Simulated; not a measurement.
# WH (quartet): r2SCAN0, wB97M-V, B2PLYP, RPA-PBE over a scan of the distance W1–H2, def2-TZVP

How well do these functionals follow the top wave-function level for WH (quartet) over a scan of the distance W1–H2?

The runs use an electronic-structure code, Gaussian basis; def2-TZVP, all electrons in the functionals, frozen cores in the correlation of double hybrids and RPA.

Plan: r2SCAN0, wB97M-V, B2PLYP, RPA-PBE, at 1.516 Å; 1.690 Å; 1.885 Å; 2.297 Å; 3.203 Å; 4.547 Å.

9 further runs of the same task are left out: 3 for a known fault of the program, 6 that didn't finish. Runs told in other sessions of the task aren't counted.

### Step 1. The geometry

The geometry derives from a PBE0/def2-TZVP stationary point (not a proven minimum). One bond is set to the value named and the two fragments are kept rigid. No spin-orbit coupling is included. Elements past krypton take def2 core potentials.

2 atoms, charge 0, spin multiplicity 4.

Atoms are counted from 1 here; the program's logs count them from 0.

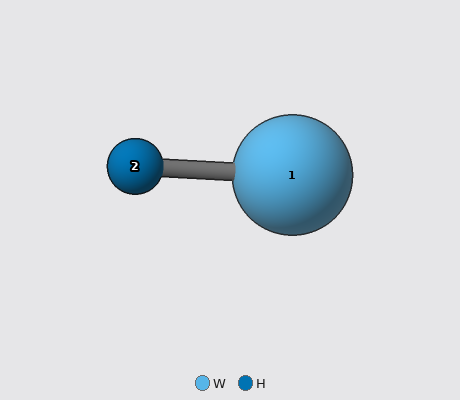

The structure; colours as in the key; atoms are numbered from 1 in the order of the file.

No dispersion term is added; wB97M-V holds VV10 nonlocal correlation.

The geometry shown and the zero of energy belong to the point 1.690 Å. The yardstick, RCCSDTQ, and other wave-function levels (R restricted, U unrestricted, valence and pair active spaces) come from earlier runs.

### Step 2. r2SCAN0, 1.516 Å

in.yaml

```yaml
crystal:
  periodic: [false, false, false]
  atoms:
    - {symbol: W, position_ang: [0.000000, 0.000000, 0.000000]}
    - {symbol: H, position_ang: [0.000000, 0.000000, 1.516000]}
basis:
  gaussian: {orbitals: def2-TZVP}
magnetization: {spin_polarized: true, initial_magnetization: 3}
hamiltonian: {xc: {name: r2SCAN0}}
```

Started as:

```bash
$ dft run in.yaml --threads 1 --pin off --events-out ev --progress --plain --max-ram 4160MiB --backend cpu
```

Standard output:

```text
Functional definition: r2SCAN0
  name "r2SCAN0"
  cite "Bursch, Neugebauer, Ehlert & Grimme, J. Chem. Phys. 156, 134105 (2022) doi:10.1063/5.0086040"
  cite "Furness, Kaplan, Ning, Perdew & Sun, J. Phys. Chem. Lett. 11, 8208 (2020) doi:10.1021/acs.jpclett.0c02405"
  cite "Furness, Kaplan, Ning, Perdew & Sun, J. Phys. Chem. Lett. 11, 9248 (2020) doi:10.1021/acs.jpclett.0c03077"
  parent r2scan
  parameter a = 0.25
  parameter k0 = 0.174
  parameter k1 = 0.065
  parameter a1 = 4.9479
  exchange = (1 - a)*r2scan_x(k0 = k0, k1 = k1, a1 = a1) + a*exact_x
  correlation = r2scan_c
444 factors; their error is unknown
mean field evaluation 1: about -1835.1832 eV, gradient 1.3e1 eV
mean field evaluation 2: about -1835.4398 eV, gradient 1.3e1 eV
mean field evaluation 4: about -1836.1735 eV, gradient 7.3e-1 eV
mean field evaluation 8: about -1836.1858 eV, gradient 2.7e-2 eV
mean field evaluation 16: about -1836.1859 eV, gradient 1.2e-4 eV
mean field evaluation 32: about -1836.5478 eV, gradient 9.8e-3 eV
mean field evaluation 64: about -1836.4791 eV, gradient 7.9e-1 eV
mean field -1836.54780543 eV, -67.4918869926 hartree, gradient 5.4e-6 eV, S^2 4.542160; 11 other end points of the search recorded, 0 dependent functions left out
reference -1836.54781967 eV, -67.4918875160 hartree; 9, 6 occupied and 37, 40 virtual orbitals, 444 factors
Total energy: -1836.54781967 eV, -67.4918875160 hartree
```

Wall time 8.5 s (1 thread of AMD EPYC 7R13, shared host).

From the report: ⟨S²⟩ of the determinant 4.542 (pure quartet: 3.75). The determinant of r2SCAN0 (⟨S²⟩ 4.54) is far from a pure spin state, so its energy mixes those of several spin states; that is harmless only where they are near-degenerate.

### Step 3. r2SCAN0, 1.690 Å

in.yaml: that of step 2 with these lines changed.

```diff
@@ -4,3 +4,3 @@
     - {symbol: W, position_ang: [0.000000, 0.000000, 0.000000]}
-    - {symbol: H, position_ang: [0.000000, 0.000000, 1.516000]}
+    - {symbol: H, position_ang: [0.000000, 0.000000, 1.689971]}
 basis:
```

Launched as before.

Standard output, shortened:

```text
Functional definition: r2SCAN0
  name "r2SCAN0"
  cite "Bursch, Neugebauer, Ehlert & Grimme, J. Chem. Phys. 156, 134105 (2022) doi:10.1063/5.0086040"
  cite "Furness, Kaplan, Ning, Perdew & Sun, J. Phys. Chem. Lett. 11, 8208 (2020) doi:10.1021/acs.jpclett.0c02405"
  cite "Furness, Kaplan, Ning, Perdew & Sun, J. Phys. Chem. Lett. 11, 9248 (2020) doi:10.1021/acs.jpclett.0c03077"
  parent r2scan
[...]
444 factors; their error is unknown
[...]
mean field -1836.83453280 eV, -67.5024240292 hartree, gradient 9.7e-6 eV, S^2 4.587561; 10 other end points of the search recorded, 0 dependent functions left out
reference -1836.83454657 eV, -67.5024245354 hartree; 9, 6 occupied and 37, 40 virtual orbitals, 444 factors
Total energy: -1836.83454657 eV, -67.5024245354 hartree
```

Wall time 11 s (1 thread of AMD EPYC 7R13, shared host).

From the report: ⟨S²⟩ of the determinant 4.588 (pure quartet: 3.75). The determinant of r2SCAN0 (⟨S²⟩ 4.59) is far from a pure spin state, so its energy mixes those of several spin states; that is harmless only where they are near-degenerate.

### Step 4. r2SCAN0, 1.885 Å

in.yaml: that of step 3 with these lines changed.

```diff
@@ -4,3 +4,3 @@
     - {symbol: W, position_ang: [0.000000, 0.000000, 0.000000]}
-    - {symbol: H, position_ang: [0.000000, 0.000000, 1.689971]}
+    - {symbol: H, position_ang: [0.000000, 0.000000, 1.885000]}
 basis:
```

Same command.

Standard output, shortened:

```text
Functional definition: r2SCAN0
  name "r2SCAN0"
  cite "Bursch, Neugebauer, Ehlert & Grimme, J. Chem. Phys. 156, 134105 (2022) doi:10.1063/5.0086040"
  cite "Furness, Kaplan, Ning, Perdew & Sun, J. Phys. Chem. Lett. 11, 8208 (2020) doi:10.1021/acs.jpclett.0c02405"
  cite "Furness, Kaplan, Ning, Perdew & Sun, J. Phys. Chem. Lett. 11, 9248 (2020) doi:10.1021/acs.jpclett.0c03077"
  parent r2scan
[...]
444 factors; their error is unknown
[...]
mean field -1836.62395503 eV, -67.4946854387 hartree, gradient 9.8e-6 eV, S^2 4.628898; 12 other end points of the search recorded, 0 dependent functions left out
reference -1836.62396822 eV, -67.4946859237 hartree; 9, 6 occupied and 37, 40 virtual orbitals, 444 factors
Total energy: -1836.62396822 eV, -67.4946859237 hartree
```

Run time: 13 s. Hardware: 1 thread of AMD EPYC 7R13, shared host.

From the report: ⟨S²⟩ of the determinant 4.629 (pure quartet: 3.75). The determinant of r2SCAN0 (⟨S²⟩ 4.63) is far from a pure spin state, so its energy mixes those of several spin states; that is harmless only where they are near-degenerate.

From 1.690 Å: +0.211 eV.

### Step 5. r2SCAN0, 2.297 Å

in.yaml: that of step 4 with these lines changed.

```diff
@@ -4,3 +4,3 @@
     - {symbol: W, position_ang: [0.000000, 0.000000, 0.000000]}
-    - {symbol: H, position_ang: [0.000000, 0.000000, 1.885000]}
+    - {symbol: H, position_ang: [0.000000, 0.000000, 2.297000]}
 basis:
```

Same command.

Standard output, shortened:

```text
Functional definition: r2SCAN0
  name "r2SCAN0"
  cite "Bursch, Neugebauer, Ehlert & Grimme, J. Chem. Phys. 156, 134105 (2022) doi:10.1063/5.0086040"
  cite "Furness, Kaplan, Ning, Perdew & Sun, J. Phys. Chem. Lett. 11, 8208 (2020) doi:10.1021/acs.jpclett.0c02405"
  cite "Furness, Kaplan, Ning, Perdew & Sun, J. Phys. Chem. Lett. 11, 9248 (2020) doi:10.1021/acs.jpclett.0c03077"
  parent r2scan
[...]
444 factors; their error is unknown
[...]
mean field -1835.63190936 eV, -67.4582284330 hartree, gradient 4.9e-6 eV, S^2 4.822790; 12 other end points of the search recorded, 0 dependent functions left out
reference -1835.63192242 eV, -67.4582289129 hartree; 9, 6 occupied and 37, 40 virtual orbitals, 444 factors
Total energy: -1835.63192242 eV, -67.4582289129 hartree
```

Run time: 11 s. Hardware: 1 thread of AMD EPYC 7R13, shared host.

From the report: ⟨S²⟩ of the determinant 4.823 (pure quartet: 3.75). The determinant of r2SCAN0 (⟨S²⟩ 4.82) is far from a pure spin state, so its energy mixes those of several spin states; that is harmless only where they are near-degenerate.

From 1.690 Å: +1.203 eV.

### Step 6. r2SCAN0, 3.203 Å

in.yaml: that of step 5 with these lines changed.

```diff
@@ -4,3 +4,3 @@
     - {symbol: W, position_ang: [0.000000, 0.000000, 0.000000]}
-    - {symbol: H, position_ang: [0.000000, 0.000000, 2.297000]}
+    - {symbol: H, position_ang: [0.000000, 0.000000, 3.203000]}
 basis:
```

Launched as before.

Standard output, shortened:

```text
Functional definition: r2SCAN0
  name "r2SCAN0"
  cite "Bursch, Neugebauer, Ehlert & Grimme, J. Chem. Phys. 156, 134105 (2022) doi:10.1063/5.0086040"
  cite "Furness, Kaplan, Ning, Perdew & Sun, J. Phys. Chem. Lett. 11, 8208 (2020) doi:10.1021/acs.jpclett.0c02405"
  cite "Furness, Kaplan, Ning, Perdew & Sun, J. Phys. Chem. Lett. 11, 9248 (2020) doi:10.1021/acs.jpclett.0c03077"
  parent r2scan
[...]
444 factors; their error is unknown
[...]
mean field -1834.53808195 eV, -67.4180310172 hartree, gradient 9.5e-6 eV, S^2 5.256862; 15 other end points of the search recorded, 0 dependent functions left out
reference -1834.53809656 eV, -67.4180315539 hartree; 9, 6 occupied and 37, 40 virtual orbitals, 444 factors
Total energy: -1834.53809656 eV, -67.4180315539 hartree
```

Run time: 17 s. Hardware: 1 thread of AMD EPYC 7R13, shared host.

From the report: ⟨S²⟩ of the determinant 5.257 (pure quartet: 3.75). The determinant of r2SCAN0 (⟨S²⟩ 5.26) is far from a pure spin state, so its energy mixes those of several spin states; that is harmless only where they are near-degenerate.

From 1.690 Å: +2.296 eV.

### Step 7. r2SCAN0, 4.547 Å

in.yaml: that of step 6 with these lines changed.

```diff
@@ -4,3 +4,3 @@
     - {symbol: W, position_ang: [0.000000, 0.000000, 0.000000]}
-    - {symbol: H, position_ang: [0.000000, 0.000000, 3.203000]}
+    - {symbol: H, position_ang: [0.000000, 0.000000, 4.547000]}
 basis:
```

Launched as before.

Standard output, shortened:

```text
Functional definition: r2SCAN0
  name "r2SCAN0"
  cite "Bursch, Neugebauer, Ehlert & Grimme, J. Chem. Phys. 156, 134105 (2022) doi:10.1063/5.0086040"
  cite "Furness, Kaplan, Ning, Perdew & Sun, J. Phys. Chem. Lett. 11, 8208 (2020) doi:10.1021/acs.jpclett.0c02405"
  cite "Furness, Kaplan, Ning, Perdew & Sun, J. Phys. Chem. Lett. 11, 9248 (2020) doi:10.1021/acs.jpclett.0c03077"
  parent r2scan
[...]
444 factors; their error is unknown
[...]
mean field -1834.32855163 eV, -67.4103309199 hartree, gradient 6.4e-6 eV, S^2 5.305074; 17 other end points of the search recorded, 0 dependent functions left out
reference -1834.32856774 eV, -67.4103315117 hartree; 9, 6 occupied and 37, 40 virtual orbitals, 444 factors
Total energy: -1834.32856774 eV, -67.4103315117 hartree
```

It took 33 s on 1 thread of AMD EPYC 7R13, shared host.

From the report: ⟨S²⟩ of the determinant 5.305 (pure quartet: 3.75). The determinant of r2SCAN0 (⟨S²⟩ 5.31) is far from a pure spin state, so its energy mixes those of several spin states; that is harmless only where they are near-degenerate.

From 1.690 Å: +2.506 eV.

### Step 8. wB97M-V, 1.516 Å

in.yaml

```yaml
crystal:
  periodic: [false, false, false]
  atoms:
    - {symbol: W, position_ang: [0.000000, 0.000000, 0.000000]}
    - {symbol: H, position_ang: [0.000000, 0.000000, 1.516000]}
basis:
  gaussian: {orbitals: def2-TZVP}
magnetization: {spin_polarized: true, initial_magnetization: 3}
hamiltonian: {xc: {name: wB97M-V}}
output: {orbitals: {seedname: orbitals}}
```

Launched as before.

Standard output, shortened:

```text
Functional definition: wB97M-V
  name "wB97M-V"
  cite "Mardirossian & Head-Gordon, J. Chem. Phys. 144, 214110 (2016) doi:10.1063/1.4952647"
  cite "Becke, J. Chem. Phys. 107, 8554 (1997) doi:10.1063/1.475007"
  cite "Vydrov & Van Voorhis, J. Chem. Phys. 133, 244103 (2010) doi:10.1063/1.3521275"
  # Of w^i u^j: cxij and so on, Table III.
[...]
  gx(w, u) = 1 - cx + cx01*u + cx10*w
  gss(w, u) = css00 + css04*u^4 + css10*w + css20*w^2 + css43*w^4*u^3
  gos(w, u) = cos00 + cos10*w + (cos20 + cos21*u)*w^2 + (cos60 + cos61*u)*w^6
[...]
      + integral(e_c_pw_mod_opposite_spin*gos(b97_w_opposite, b97_u_opposite)) + vv10(b, c)
412 factors; their error is unknown
96 factors; integrals over basis functions are off by at most 2.7e-5 eV
[...]
mean field -1834.22807028 eV, -67.4066382982 hartree, gradient 4.7e-6 eV, S^2 4.093185; 10 other end points of the search recorded, 0 dependent functions left out
reference -1834.22810732 eV, -67.4066396597 hartree; 9, 6 occupied and 37, 40 virtual orbitals, 412 factors
Total energy: -1834.22810732 eV, -67.4066396597 hartree
```

It took 18 s on 1 thread of AMD EPYC 7R13, shared host; peak memory 0.25 GiB.

From the report: ⟨S²⟩ of the determinant 4.093 (pure quartet: 3.75).

### Step 9. wB97M-V, 1.690 Å

in.yaml: that of step 8 with these lines changed.

```diff
@@ -4,3 +4,3 @@
     - {symbol: W, position_ang: [0.000000, 0.000000, 0.000000]}
-    - {symbol: H, position_ang: [0.000000, 0.000000, 1.516000]}
+    - {symbol: H, position_ang: [0.000000, 0.000000, 1.689971]}
 basis:
```

Same command.

Standard output, shortened:

```text
Functional definition: wB97M-V
  name "wB97M-V"
  cite "Mardirossian & Head-Gordon, J. Chem. Phys. 144, 214110 (2016) doi:10.1063/1.4952647"
  cite "Becke, J. Chem. Phys. 107, 8554 (1997) doi:10.1063/1.475007"
  cite "Vydrov & Van Voorhis, J. Chem. Phys. 133, 244103 (2010) doi:10.1063/1.3521275"
  # Of w^i u^j: cxij and so on, Table III.
[...]
  gx(w, u) = 1 - cx + cx01*u + cx10*w
  gss(w, u) = css00 + css04*u^4 + css10*w + css20*w^2 + css43*w^4*u^3
  gos(w, u) = cos00 + cos10*w + (cos20 + cos21*u)*w^2 + (cos60 + cos61*u)*w^6
[...]
      + integral(e_c_pw_mod_opposite_spin*gos(b97_w_opposite, b97_u_opposite)) + vv10(b, c)
412 factors; their error is unknown
96 factors; integrals over basis functions are off by at most 2.7e-5 eV
[...]
mean field -1834.48583466 eV, -67.4161109648 hartree, gradient 5.9e-6 eV, S^2 4.199205; 10 other end points of the search recorded, 0 dependent functions left out
reference -1834.48587202 eV, -67.4161123375 hartree; 9, 6 occupied and 37, 40 virtual orbitals, 412 factors
Total energy: -1834.48587202 eV, -67.4161123375 hartree
```

Wall time 18 s (1 thread of AMD EPYC 7R13, shared host); peak memory 0.25 GiB.

From the report: ⟨S²⟩ of the determinant 4.199 (pure quartet: 3.75).

### Step 10. wB97M-V, 1.885 Å

in.yaml

```yaml
crystal:
  periodic: [false, false, false]
  atoms:
    - {symbol: W, position_ang: [0.000000, 0.000000, 0.000000]}
    - {symbol: H, position_ang: [0.000000, 0.000000, 1.885000]}
basis:
  gaussian: {orbitals: def2-TZVP}
magnetization: {spin_polarized: true, initial_magnetization: 3}
hamiltonian: {xc: {name: wB97M-V}}
output: {forces: true, orbitals: {seedname: orbitals}}
```

Launched as before.

Standard output, shortened:

```text
Functional definition: wB97M-V
  name "wB97M-V"
  cite "Mardirossian & Head-Gordon, J. Chem. Phys. 144, 214110 (2016) doi:10.1063/1.4952647"
  cite "Becke, J. Chem. Phys. 107, 8554 (1997) doi:10.1063/1.475007"
  cite "Vydrov & Van Voorhis, J. Chem. Phys. 133, 244103 (2010) doi:10.1063/1.3521275"
  # Of w^i u^j: cxij and so on, Table III.
[...]
  gx(w, u) = 1 - cx + cx01*u + cx10*w
  gss(w, u) = css00 + css04*u^4 + css10*w + css20*w^2 + css43*w^4*u^3
  gos(w, u) = cos00 + cos10*w + (cos20 + cos21*u)*w^2 + (cos60 + cos61*u)*w^6
[...]
      + integral(e_c_pw_mod_opposite_spin*gos(b97_w_opposite, b97_u_opposite)) + vv10(b, c)
412 factors; their error is unknown
96 factors; integrals over basis functions are off by at most 2.7e-5 eV
[...]
mean field -1834.25933106 eV, -67.4077871107 hartree, gradient 4.2e-6 eV, S^2 4.292029; 10 other end points of the search recorded, 0 dependent functions left out
[...]
reference -1834.25936827 eV, -67.4077884783 hartree; 9, 6 occupied and 37, 40 virtual orbitals, 412 factors
Total energy: -1834.25936827 eV, -67.4077884783 hartree
Atom 0 at     0.000000     0.000000     0.000000 Å, force     0.000000     0.000000     1.953734 eV/Å
Atom 1 at     0.000000     0.000000     1.885000 Å, force    -0.000000    -0.000000    -1.953734 eV/Å
Dipole moment:     0.000000     0.000000    -0.428566 e Å
```

Run time: 19 s. Hardware: 1 thread of AMD EPYC 7R13, shared host; peak memory 0.25 GiB.

From the report: ⟨S²⟩ of the determinant 4.292 (pure quartet: 3.75). The determinant of wB97M-V (⟨S²⟩ 4.29) is far from a pure spin state, so its energy mixes those of several spin states; that is harmless only where they are near-degenerate.

From 1.690 Å: +0.227 eV.

### Step 11. wB97M-V, 2.297 Å

in.yaml

```yaml
crystal:
  periodic: [false, false, false]
  atoms:
    - {symbol: W, position_ang: [0.000000, 0.000000, 0.000000]}
    - {symbol: H, position_ang: [0.000000, 0.000000, 2.297000]}
basis:
  gaussian: {orbitals: def2-TZVP}
magnetization: {spin_polarized: true, initial_magnetization: 3}
hamiltonian: {xc: {name: wB97M-V}}
output: {orbitals: {seedname: orbitals}}
```

Same command.

Standard output, shortened:

```text
Functional definition: wB97M-V
  name "wB97M-V"
  cite "Mardirossian & Head-Gordon, J. Chem. Phys. 144, 214110 (2016) doi:10.1063/1.4952647"
  cite "Becke, J. Chem. Phys. 107, 8554 (1997) doi:10.1063/1.475007"
  cite "Vydrov & Van Voorhis, J. Chem. Phys. 133, 244103 (2010) doi:10.1063/1.3521275"
  # Of w^i u^j: cxij and so on, Table III.
[...]
  gx(w, u) = 1 - cx + cx01*u + cx10*w
  gss(w, u) = css00 + css04*u^4 + css10*w + css20*w^2 + css43*w^4*u^3
  gos(w, u) = cos00 + cos10*w + (cos20 + cos21*u)*w^2 + (cos60 + cos61*u)*w^6
[...]
      + integral(e_c_pw_mod_opposite_spin*gos(b97_w_opposite, b97_u_opposite)) + vv10(b, c)
412 factors; their error is unknown
98 factors; integrals over basis functions are off by at most 2.7e-5 eV
[...]
mean field -1833.23660188 eV, -67.3702025068 hartree, gradient 4.5e-6 eV, S^2 4.488855; 11 other end points of the search recorded, 0 dependent functions left out
reference -1833.23663842 eV, -67.3702038497 hartree; 9, 6 occupied and 37, 40 virtual orbitals, 412 factors
Total energy: -1833.23663842 eV, -67.3702038497 hartree
```

It took 25 s on 1 thread of AMD EPYC 7R13, shared host; peak memory 0.26 GiB.

From the report: ⟨S²⟩ of the determinant 4.489 (pure quartet: 3.75). The determinant of wB97M-V (⟨S²⟩ 4.49) is far from a pure spin state, so its energy mixes those of several spin states; that is harmless only where they are near-degenerate.

From 1.690 Å: +1.249 eV.

### Step 12. wB97M-V, 3.203 Å

in.yaml

```yaml
crystal:
  periodic: [false, false, false]
  atoms:
    - {symbol: W, position_ang: [0.000000, 0.000000, 0.000000]}
    - {symbol: H, position_ang: [0.000000, 0.000000, 3.203000]}
basis:
  gaussian: {orbitals: def2-TZVP}
magnetization: {spin_polarized: true, initial_magnetization: 3}
hamiltonian: {xc: {name: wB97M-V}}
output: {forces: true, orbitals: {seedname: orbitals}}
```

The command is unchanged.

Standard output, shortened:

```text
Functional definition: wB97M-V
  name "wB97M-V"
  cite "Mardirossian & Head-Gordon, J. Chem. Phys. 144, 214110 (2016) doi:10.1063/1.4952647"
  cite "Becke, J. Chem. Phys. 107, 8554 (1997) doi:10.1063/1.475007"
  cite "Vydrov & Van Voorhis, J. Chem. Phys. 133, 244103 (2010) doi:10.1063/1.3521275"
  # Of w^i u^j: cxij and so on, Table III.
[...]
  gx(w, u) = 1 - cx + cx01*u + cx10*w
  gss(w, u) = css00 + css04*u^4 + css10*w + css20*w^2 + css43*w^4*u^3
  gos(w, u) = cos00 + cos10*w + (cos20 + cos21*u)*w^2 + (cos60 + cos61*u)*w^6
[...]
      + integral(e_c_pw_mod_opposite_spin*gos(b97_w_opposite, b97_u_opposite)) + vv10(b, c)
412 factors; their error is unknown
98 factors; integrals over basis functions are off by at most 2.8e-5 eV
[...]
mean field -1832.16321588 eV, -67.3307562989 hartree, gradient 4.6e-10 eV, S^2 4.827952; 10 other end points of the search recorded, 0 dependent functions left out
[...]
reference -1832.16325315 eV, -67.3307576683 hartree; 9, 6 occupied and 37, 40 virtual orbitals, 412 factors
Total energy: -1832.16325315 eV, -67.3307576683 hartree
Atom 0 at     0.000000     0.000000     0.000000 Å, force     0.000000    -0.000000     0.256351 eV/Å
Atom 1 at     0.000000     0.000000     3.203000 Å, force    -0.000000     0.000000    -0.256351 eV/Å
Dipole moment:    -0.000000     0.000000    -0.071147 e Å
```

Run time: 53 s. Hardware: 1 thread of AMD EPYC 7R13, shared host.

From the report: ⟨S²⟩ of the determinant 4.828 (pure quartet: 3.75). The determinant of wB97M-V (⟨S²⟩ 4.83) is far from a pure spin state, so its energy mixes those of several spin states; that is harmless only where they are near-degenerate.

From 1.690 Å: +2.323 eV.

### Step 13. wB97M-V, 4.547 Å

in.yaml

```yaml
crystal:
  periodic: [false, false, false]
  atoms:
    - {symbol: W, position_ang: [0.000000, 0.000000, 0.000000]}
    - {symbol: H, position_ang: [0.000000, 0.000000, 4.547000]}
basis:
  gaussian: {orbitals: def2-TZVP}
magnetization: {spin_polarized: true, initial_magnetization: 3}
hamiltonian: {xc: {name: wB97M-V}}
output: {orbitals: {seedname: orbitals}}
```

Launched as before.

Standard output, shortened:

```text
Functional definition: wB97M-V
  name "wB97M-V"
  cite "Mardirossian & Head-Gordon, J. Chem. Phys. 144, 214110 (2016) doi:10.1063/1.4952647"
  cite "Becke, J. Chem. Phys. 107, 8554 (1997) doi:10.1063/1.475007"
  cite "Vydrov & Van Voorhis, J. Chem. Phys. 133, 244103 (2010) doi:10.1063/1.3521275"
  # Of w^i u^j: cxij and so on, Table III.
[...]
  gx(w, u) = 1 - cx + cx01*u + cx10*w
  gss(w, u) = css00 + css04*u^4 + css10*w + css20*w^2 + css43*w^4*u^3
  gos(w, u) = cos00 + cos10*w + (cos20 + cos21*u)*w^2 + (cos60 + cos61*u)*w^6
[...]
      + integral(e_c_pw_mod_opposite_spin*gos(b97_w_opposite, b97_u_opposite)) + vv10(b, c)
412 factors; their error is unknown
98 factors; integrals over basis functions are off by at most 2.8e-5 eV
[...]
mean field -1832.10457791 eV, -67.3286013932 hartree, gradient 4.4e-6 eV, S^2 4.824396; 14 other end points of the search recorded, 0 dependent functions left out
reference -1832.10461808 eV, -67.3286028693 hartree; 9, 6 occupied and 37, 40 virtual orbitals, 412 factors
Total energy: -1832.10461808 eV, -67.3286028693 hartree
```

Wall time 92 s (1 thread of AMD EPYC 7R13, shared host); peak memory 0.25 GiB.

From the report: ⟨S²⟩ of the determinant 4.824 (pure quartet: 3.75). The determinant of wB97M-V (⟨S²⟩ 4.82) is far from a pure spin state, so its energy mixes those of several spin states; that is harmless only where they are near-degenerate.

From 1.690 Å: +2.381 eV.

(Part 1 of 2 ends here.)
